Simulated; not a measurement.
## Single-point calculation of Ni₂Si

System: Ni₂Si (slab, 12 atoms in the cell).
Method: DFT PBE, scalar-relativistic, plane waves, PAW, no spin polarisation.

The structure derives from an entry of the Crystallography Open Database. It belongs to a series of runs on one base structure; here: the slab alone at its places under the adsorbate. Figures and captions count atoms from 1; the log counts them from 0 in places.

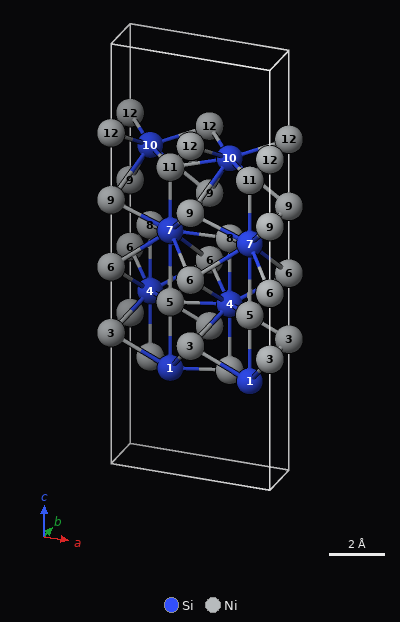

Figure 1. The structure as given in the input (ball-and-stick view of the 2 × 1 repeat of the cell, with the vacuum cut short, seen slightly off an axis; atoms are numbered from 1 in the order of the input). An atom can appear more than once, as a periodic image.

**Input file**
```yaml
crystal:
  lattice:
    - [3.83599851, 0.0, 0.0]
    - [-1.91799925, 3.32207216, 0.0]
    - [0.0, 0.0, 28.7389999549]
  atoms:
    - { symbol: Si, position: [0.6666666663, 0.3333333328, 0.3131632978] }
    - { symbol: Ni, position: [0.3333333328, 0.6666666665, 0.3131632978] }
    - { symbol: Ni, position: [0.0, 0.0, 0.356205853] }
    - { symbol: Si, position: [0.3333333328, 0.6666666665, 0.3992484083] }
    - { symbol: Ni, position: [0.6666666663, 0.3333333328, 0.3992484083] }
    - { symbol: Ni, position: [0.0, 0.0, 0.4422909635] }
    - { symbol: Si, position: [0.6666666663, 0.3333333328, 0.4923891463] }
    - { symbol: Ni, position: [0.3333333328, 0.6666666665, 0.4850597442] }
    - { symbol: Ni, position: [0.0, 0.0, 0.5294436038] }
    - { symbol: Si, position: [0.3333333328, 0.6666666665, 0.589319899] }
    - { symbol: Ni, position: [0.6666666663, 0.3333333328, 0.5749602821] }
    - { symbol: Ni, position: [0.0, 0.0, 0.6167297737] }
basis:
  ecutwfc: 420.0
  fft_grid_basis: typed
kpoints:
  mp_grid: { grid: [9, 9, 1] }
hamiltonian:
  xc: pbe
  pseudopotentials: { kind: paw }
scf:
  occupations: { method: gaussian, width: 0.1 }
output:
  forces: true
  eigenvalues: true
  write_density: true
  volumetric_format: npy
efield:
  axis: 3
  dipole_correction: true
  ramp_width: 0.04
```

Run as:
```bash
dft run input.yaml --threads 4 --pin off --max-ram 8847MiB --backend cpu --events-out ev --progress --plain --runs-dir out
```

**The program's output**
```
Engine: dft, aarch64-unknown-linux-gnu
Pseudopotentials: kind: paw
Pseudopotential: Si, paw, valence charge 4, recommended cutoff 420 eV (normal), Si.paw
Pseudopotential: Ni, paw, valence charge 18, recommended cutoff 420 eV (normal), Ni.paw
Functional definition: PBE
  parameter kappa = 0.804
  parameter beta = 0.06672455060314922
  exchange = pbe_x(kappa = kappa, mu = beta*pi^2/3)
  correlation = pbe_c(beta = beta)
Crystal: 12 atoms, lattice volume = 366.234 Å³
Basis set: ecut = 420 eV, 7141 PW (Γ), exchange–correlation on 54×54×400 points (8 copies of the dense FFT grid, shifted against one another)
Bands: 96, of which v1, the nominal top of the filled ones, is band 80 counted from 1 (79 counted from 0)
Symmetry: 6 space group operations
Space group: P3m1 (ITA 156), of the structure as read, at distance tolerance 7.2e-5 Å
k-points: 12 of 81 (time reversal used)
Non-local potential: Si, projectors of the file, l = 0: 2, l = 1: 2, l = 2: 2
Non-local potential: Ni, projectors of the file, l = 0: 3, l = 1: 2, l = 2: 3, l = 3: 1
PAW form: soft (Blöchl's): semilocal exchange-correlation on the pseudo side does not see the compensation charge
PAW one-centre angular grid: Si, 110 points (default); XC on 64 Gauss nodes
PAW one-centre angular grid: Ni, 590 points (default); XC on 64 Gauss nodes
Initial density: superposition of atomic densities (neutral atoms: chi_scale 0, normalization atom), corrected by the library's trained network
Initial wavefunctions: pseudopotential atomic-orbital guess
Functional: x = pbe(κ = 0.804, μ = 0.2195149727645171), c = pbe(β = 0.06672455060314922)
SCF iter   1: F=—  HF=-49264.032831 eV  |F-HF|=—  |Δ(HF+E_count)|=         —  Δρ=1.27e-2  dr2=2.47e0  ethr=1.77e-3  p=0.025 e·Å  D=1.23e-2 V/Å  ΔV_dip=-0.35 eV  dr2_dipole=9.34e-1  V_vac-E_F(+/−)=4.50/4.85 eV  ⟨swp⟩=9.8  Hψ=5924  notcnv=0  defer=29
efield: sawtooth ramp at fractional position 0.9449 (placed from the atoms, in the widest stretch of the axis that holds none; the zero of the levels goes with the place), width 0.0400; the density the first Hamiltonian is built on has a dipole p = 0.025 e·Å; the dipole correction subtracts the counter field D = 1.23e-2 V/Å, which shifts the + side's vacuum level by -0.35 eV against the − side's; the planar-averaged density in the ramp window peaks in size at 8.5e-6 e/Å³
preconditioner: auto → LDOS  [metal: Δε(μ)=0.049 eV  Ē_g=6.566 eV  σ=0.100 eV  W_gap=0.27  n_scr=98 (ndim 8)  ℏωp=19.0 eV  f_vac=0.593  D(μ)=6.27/eV (n_scr^D=16)  β→1.0]
SCF iter   2: F=—  HF=-49263.992112 eV  |F-HF|=—  |Δ(HF+E_count)|=   4.07e-2  Δρ=1.02e-2  dr2=6.67e-1  ethr=1.55e-3  p=-0.006 e·Å  D=-3.18e-3 V/Å  ΔV_dip=0.09 eV  dr2_dipole=2.39e-1  V_vac-E_F(+/−)=4.55/4.46 eV  ⟨swp⟩=2.0  Hψ=1414  notcnv=0  defer=97
SCF iter   3: F=—  HF=-49263.983847 eV  |F-HF|=—  |Δ(HF+E_count)|=   8.27e-3  Δρ=3.55e-3  dr2=5.30e-2  ethr=4.17e-4  p=0.006 e·Å  D=3.10e-3 V/Å  ΔV_dip=-0.09 eV  dr2_dipole=1.04e-2  V_vac-E_F(+/−)=4.49/4.58 eV  ⟨swp⟩=2.0  Hψ=1338  notcnv=0  defer=102
SCF iter   4: F=—  HF=-49263.980611 eV  |F-HF|=—  |Δ(HF+E_count)|=   3.24e-3  Δρ=7.98e-4  dr2=5.76e-3  ethr=3.31e-5  p=0.005 e·Å  D=2.23e-3 V/Å  ΔV_dip=-0.06 eV  dr2_dipole=2.01e-3  V_vac-E_F(+/−)=4.49/4.55 eV  ⟨swp⟩=2.2  Hψ=1557  notcnv=0  defer=102
SCF iter   5: F=—  HF=-49263.980817 eV  |F-HF|=—  |Δ(HF+E_count)|=   2.06e-4  Δρ=4.48e-4  dr2=8.14e-4  ethr=3.60e-6  p=0.003 e·Å  D=1.37e-3 V/Å  ΔV_dip=-0.04 eV  dr2_dipole=8.54e-5  V_vac-E_F(+/−)=4.49/4.53 eV  ⟨swp⟩=2.1  Hψ=1464  notcnv=0  defer=102
SCF iter   6: F=—  HF=-49263.980934 eV  |F-HF|=—  |Δ(HF+E_count)|=   1.17e-4  Δρ=1.92e-4  dr2=1.44e-4  ethr=5.08e-7  p=0.003 e·Å  D=1.29e-3 V/Å  ΔV_dip=-0.04 eV  dr2_dipole=5.68e-6  V_vac-E_F(+/−)=4.49/4.53 eV  ⟨swp⟩=1.7  Hψ=1243  notcnv=0  defer=102
SCF iter   7: F=—  HF=-49263.980952 eV  |F-HF|=—  |Δ(HF+E_count)|=   1.76e-5  Δρ=5.68e-5  dr2=1.15e-5  ethr=9.02e-8  p=0.002 e·Å  D=1.17e-3 V/Å  ΔV_dip=-0.03 eV  dr2_dipole=8.88e-8  V_vac-E_F(+/−)=4.49/4.52 eV  ⟨swp⟩=2.0  Hψ=1396  notcnv=0  defer=102
SCF iter   8: F=—  HF=-49263.980863 eV  |F-HF|=—  |Δ(HF+E_count)|=   8.92e-5  Δρ=2.65e-5  dr2=2.27e-6  ethr=7.17e-9  p=0.002 e·Å  D=1.11e-3 V/Å  ΔV_dip=-0.03 eV  dr2_dipole=1.20e-8  V_vac-E_F(+/−)=4.49/4.52 eV  ⟨swp⟩=2.0  Hψ=1683  notcnv=0  defer=86
SCF iter   9: F=—  HF=-49263.980865 eV  |F-HF|=—  |Δ(HF+E_count)|=   2.40e-6  Δρ=1.45e-5  dr2=9.08e-7  ethr=1.42e-9  p=0.002 e·Å  D=1.08e-3 V/Å  ΔV_dip=-0.03 eV  dr2_dipole=2.32e-7  V_vac-E_F(+/−)=4.49/4.52 eV  ⟨swp⟩=2.1  Hψ=1483  notcnv=0  defer=86
SCF iter  10: F=-49263.980866 eV  HF=-49263.980865 eV  |F-HF|=2.14e-7  |Δ(HF+E_count)|=   5.30e-7  Δρ=2.88e-6  dr2=4.18e-8  ethr=6.25e-11  p=0.002 e·Å  D=1.07e-3 V/Å  ΔV_dip=-0.03 eV  dr2_dipole=1.11e-9  V_vac-E_F(+/−)=4.49/4.52 eV  ⟨swp⟩=16.4  Hψ=6705  notcnv=0
SCF 1 converged in 10 iterations: F = -49263.980866 eV  dr2 = 4.18e-8
  greatest PAW one-centre occupation: 1.001 electrons in one spin orbital (limit 2), on the Ni atom at site 11 (counted from 0), in its partial waves of l = 1
```

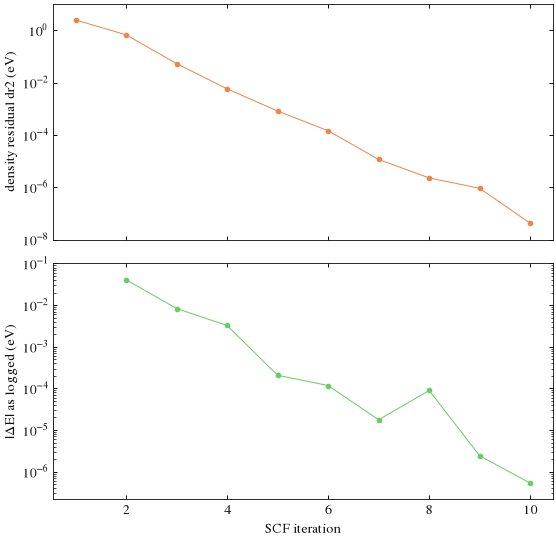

Figure 2. Convergence of the self-consistent field: density residual dr2 and size of the energy change against the SCF iteration. The residual falls at every step.

```
SCF converged after 10 iterations
Free energy (F): -49263.980866 eV
Harris-Foulkes:  -49263.980865 eV  (|F-HF|=2.14e-7)
Internal energy: -49263.939477 eV  (E = F + TS)
E sigma→0 (E₀):  -49263.960171 eV
Entropy (-TS):   -0.041389 eV (-3.449 meV/atom)
Fermi energy:    3.221295 eV
Dipole field:    D = 0.001100 V/Å  (p = 0.002225 e·Å, saw-weighted, corrected)
Work function:   Φ+ = 4.4908 eV   Φ− = 4.5224 eV
Levels:          The Fermi level and band energies are counted from a zero that moves with the ramp; work functions are not
--- Per-component energies (eV) ---
  E_band       = -4487.416646
  E_kinetic    = 2452.196795
  E_local      = -401401.729162  (includes V_loc(G=0)·N_el)
  E_nonlocal   = 5203.076866
  E_hartree    = 197291.284157
  E_xc         = -906.852098
  E_vxc        = -1072.154757  (∫ρ·V_xc dr)
  E_paw        = -15109.555724  (= ΣΔE_a)
  E_vpaw       = -4251.336441  (= ΣTr[D̂ρ^β])
  E_aug_tail   = 0.004050  (compensation charges beyond the density's cutoff)
  E_efield     = 0.000001  (sawtooth field / dipole correction)
  E_vefield    = 0.009707  (∫n·V_field dr)
  E_ewald      = 163207.635638
  E_smearing   = -0.041389  (= −TS)
  E_closure    = -0.000000  (closes the sum)
  Σ components = -49263.980866   (vs F -49263.980866, Δ=0.00e0)
--- Forces (eV/Å), atoms counted from 1 ---
  atom   1  Si    -0.00000000    -0.00000000     0.62242918
  atom   2  Ni    -0.00000000    -0.00000000     0.32714510
  atom   3  Ni     0.00000000    -0.00000000    -1.18598441
  atom   4  Si     0.00000000     0.00000000     0.14326048
  atom   5  Ni    -0.00000000     0.00000000     0.09754156
  atom   6  Ni    -0.00000000    -0.00000000     0.08555755
  atom   7  Si    -0.00000000    -0.00000000     0.03904206
  atom   8  Ni     0.00000000     0.00000000    -0.11072657
  atom   9  Ni     0.00000000     0.00000000     0.03652015
  atom  10  Si    -0.00000000     0.00000000     0.37397839
  atom  11  Ni    -0.00000000    -0.00000000    -0.15667982
  atom  12  Ni     0.00000000    -0.00000000    -0.27212812
  max |Σ_I F_I| component: 4.44e-5 eV/Å
--- Band table (eV; the first three rows and the last of 12) ---
  k-point 0: bands = ["-100.4013", "-100.2522", "-100.1641", "-100.1197", "-100.0772", "-99.9739", "-99.8028", "-99.3711", "-60.8677", "-60.8677", "-60.7286", "-60.7254", "-60.7254", "-60.6520", "-60.6520", "-60.5922", "-60.5606", "-60.5559", "-60.5559", "-60.5305", "-60.5305", "-60.4069", "-60.4042", "-60.3714", "-60.3714", "-60.3185", "-60.2248", "-60.2248", "-60.1868", "-59.8778", "-59.8778", "-59.6327", "-8.9769", "-7.9849", "-6.7004", "-5.5598", "-2.4587", "-1.7593", "-1.7593", "-1.3563", "-1.3563", "-1.2252", "-0.8896", "-0.8896", "-0.6909", "-0.6909", "-0.5665", "-0.2246", "-0.1729", "-0.1729", "-0.0389", "-0.0389", "0.1749", "0.1749", "0.6764", "0.6764", "1.1763", "1.4054", "1.4054", "1.5908", "1.7029", "1.8122", "1.8122", "1.8653", "1.8653", "1.9550", "1.9550", "2.0732", "2.0732", "2.1004", "2.2387", "2.2387", "2.3948", "2.3948", "2.7260", "2.7260", "3.0509", "3.2844", "4.9797", "6.1340", "6.4525", "6.4525", "6.4705", "6.7149", "6.7149", "6.7921", "6.7921", "6.9436", "7.2110", "7.2110", "7.2299", "7.4821", "7.4821", "7.6181", "7.6768", "7.6768"]
  k-point 1: bands = ["-100.4013", "-100.2522", "-100.1640", "-100.1198", "-100.0772", "-99.9740", "-99.8028", "-99.3711", "-60.8679", "-60.8679", "-60.7290", "-60.7255", "-60.7255", "-60.6524", "-60.6522", "-60.5911", "-60.5609", "-60.5564", "-60.5555", "-60.5306", "-60.5306", "-60.4069", "-60.4044", "-60.3713", "-60.3712", "-60.3183", "-60.2247", "-60.2246", "-60.1867", "-59.8778", "-59.8777", "-59.6326", "-8.8147", "-7.8300", "-6.5599", "-5.4670", "-2.4276", "-1.8721", "-1.6769", "-1.5387", "-1.2804", "-1.1289", "-0.9914", "-0.9296", "-0.8184", "-0.6273", "-0.5124", "-0.2067", "-0.1272", "-0.0760", "-0.0264", "-0.0140", "0.1651", "0.1975", "0.6627", "0.6910", "1.1648", "1.3526", "1.3936", "1.5638", "1.6349", "1.7032", "1.7218", "1.8302", "1.8611", "1.9042", "1.9206", "2.0258", "2.0410", "2.0893", "2.2173", "2.2274", "2.3477", "2.3793", "2.6533", "2.7052", "3.0650", "3.3381", "4.7256", "4.9937", "5.1758", "5.2993", "5.8257", "5.8280", "6.3777", "6.5901", "6.6046", "6.8209", "7.1487", "7.1572", "7.3842", "7.7156", "8.1068", "8.2115", "8.2826", "8.3664"]
  k-point 2: bands = ["-100.4012", "-100.2521", "-100.1638", "-100.1200", "-100.0771", "-99.9740", "-99.8028", "-99.3711", "-60.8685", "-60.8683", "-60.7301", "-60.7259", "-60.7259", "-60.6535", "-60.6529", "-60.5884", "-60.5618", "-60.5577", "-60.5547", "-60.5309", "-60.5308", "-60.4071", "-60.4044", "-60.3710", "-60.3708", "-60.3179", "-60.2244", "-60.2242", "-60.1864", "-59.8779", "-59.8776", "-59.6325", "-8.3387", "-7.3785", "-6.1580", "-5.2338", "-2.5247", "-2.2123", "-1.8422", "-1.4389", "-1.4274", "-1.2602", "-1.0630", "-0.9096", "-0.6165", "-0.4935", "-0.4442", "-0.2178", "-0.1529", "-0.0027", "0.0533", "0.1656", "0.2594", "0.2861", "0.6710", "0.7247", "1.0683", "1.2168", "1.2890", "1.3807", "1.4629", "1.5779", "1.6198", "1.6440", "1.7410", "1.7487", "1.8545", "1.9759", "2.0040", "2.0100", "2.1571", "2.1654", "2.2664", "2.3087", "2.4892", "2.6416", "3.0689", "3.2298", "3.4557", "3.8015", "3.9656", "4.2865", "4.7796", "5.1793", "5.6340", "5.7834", "6.5208", "6.6803", "6.7393", "7.0945", "7.5836", "8.0306", "8.2433", "8.5487", "8.8641", "9.0326"]
  k-point 11: bands = ["-100.4010", "-100.2520", "-100.1632", "-100.1207", "-100.0770", "-99.9742", "-99.8029", "-99.3711", "-60.8704", "-60.8687", "-60.7339", "-60.7262", "-60.7262", "-60.6556", "-60.6546", "-60.5810", "-60.5640", "-60.5634", "-60.5515", "-60.5323", "-60.5307", "-60.4083", "-60.4035", "-60.3702", "-60.3698", "-60.3167", "-60.2237", "-60.2234", "-60.1857", "-59.8779", "-59.8775", "-59.6321", "-5.9041", "-5.6878", "-5.0478", "-4.8913", "-3.4317", "-2.7822", "-2.6957", "-2.5319", "-1.9394", "-1.7737", "-1.4909", "-0.7433", "-0.6635", "-0.4919", "-0.2362", "0.0029", "0.0636", "0.2674", "0.3855", "0.3927", "0.5333", "0.6455", "0.7676", "0.7704", "0.8083", "0.8092", "0.9434", "1.0290", "1.2020", "1.2284", "1.2685", "1.4458", "1.4584", "1.5262", "1.5408", "1.6186", "1.7032", "1.7417", "1.7869", "1.9785", "1.9929", "2.0935", "2.0991", "2.1471", "2.4015", "2.4154", "2.4417", "2.6986", "2.7870", "2.9949", "3.5430", "3.7852", "4.2070", "4.5596", "6.1859", "6.2096", "6.4051", "8.5609", "8.6743", "9.1919", "10.0236", "10.6037", "10.6493", "10.9352"]
```

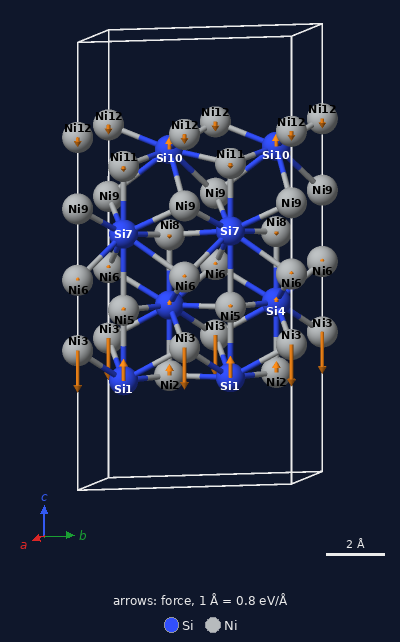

Figure 3. Forces on the atoms as orange arrows (ball-and-stick view of the 1 × 2 repeat of the cell, with the vacuum cut short, seen slightly off an axis; atoms are numbered from 1 in the order of the input); the smallest are left out. The largest act on Ni3 (1.19 eV/Å); Si1 (0.62 eV/Å); Si10 (0.37 eV/Å). The geometry is not a stationary point of this energy.

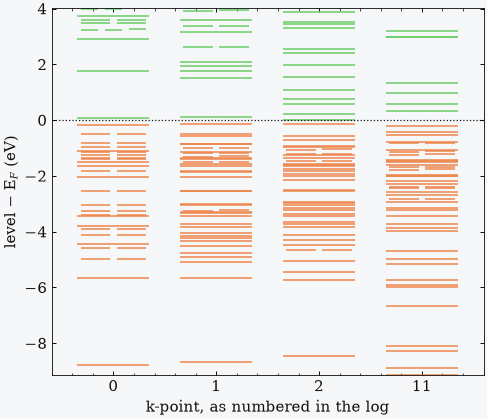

Figure 4. Kohn–Sham levels near the Fermi level (dotted) at the few k-points that the log prints; levels within 0.02 eV of each other stand side by side. The system is metallic on the full mesh.

**Key numbers**

```tsv
quantity	value
outcome	converged
electrons treated	160
free energy	−49263.9809 eV
work function, top face	4.49 eV
work function, bottom face	4.52 eV
Fermi energy	3.221 eV
gap on the k-point mesh	none (metallic)
work function (upper face)	4.49 eV
largest force (length of the vector)	1.186 eV/Å
hardware	4 threads of Arm Neoverse V2, 24 GiB of memory available, shared host
wall time	12 s (CPU time 44 s)
peak memory	1.1 GiB
```

**Remarks**

The run has no spin polarisation, so a magnetic state may lie lower.
